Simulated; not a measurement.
# Infrared spectrum of BN from first principles

BN, orthorhombic, space group Fmm2 (No. 42), a = 2.493 Å, b = 6.516 Å and c = 4.311 Å. Zone-centre modes computed with LDA by linear response (a plane-wave cutoff of 420 eV and 10 × 10 × 10 k-points). Each line is drawn with a width of 6 cm⁻¹, chosen for the plot; the lines are those of transverse modes, and the longitudinal ones of polar modes lie higher.

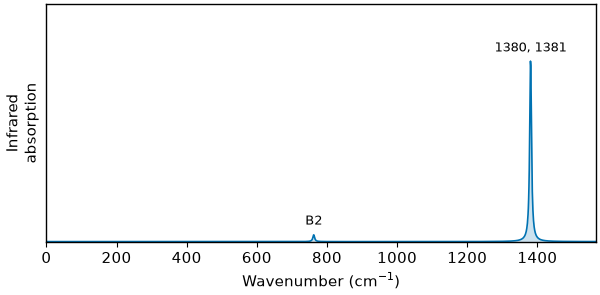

The primitive cell has two atoms, so there are 3 optical modes at the zone centre; they fall on three frequencies. The strongest infrared line is the one at 1381.0 cm⁻¹.

This is not the usual form of BN, which has the space group P6₃/mmc.

Cost of the run (DFPT phonons, LDA, BN, 2 atoms, k-mesh 10×10×10, cutoff 420 eV): 24 s of wall time on 4 threads of AMD EPYC 7R13 (Zen 3), shared host.
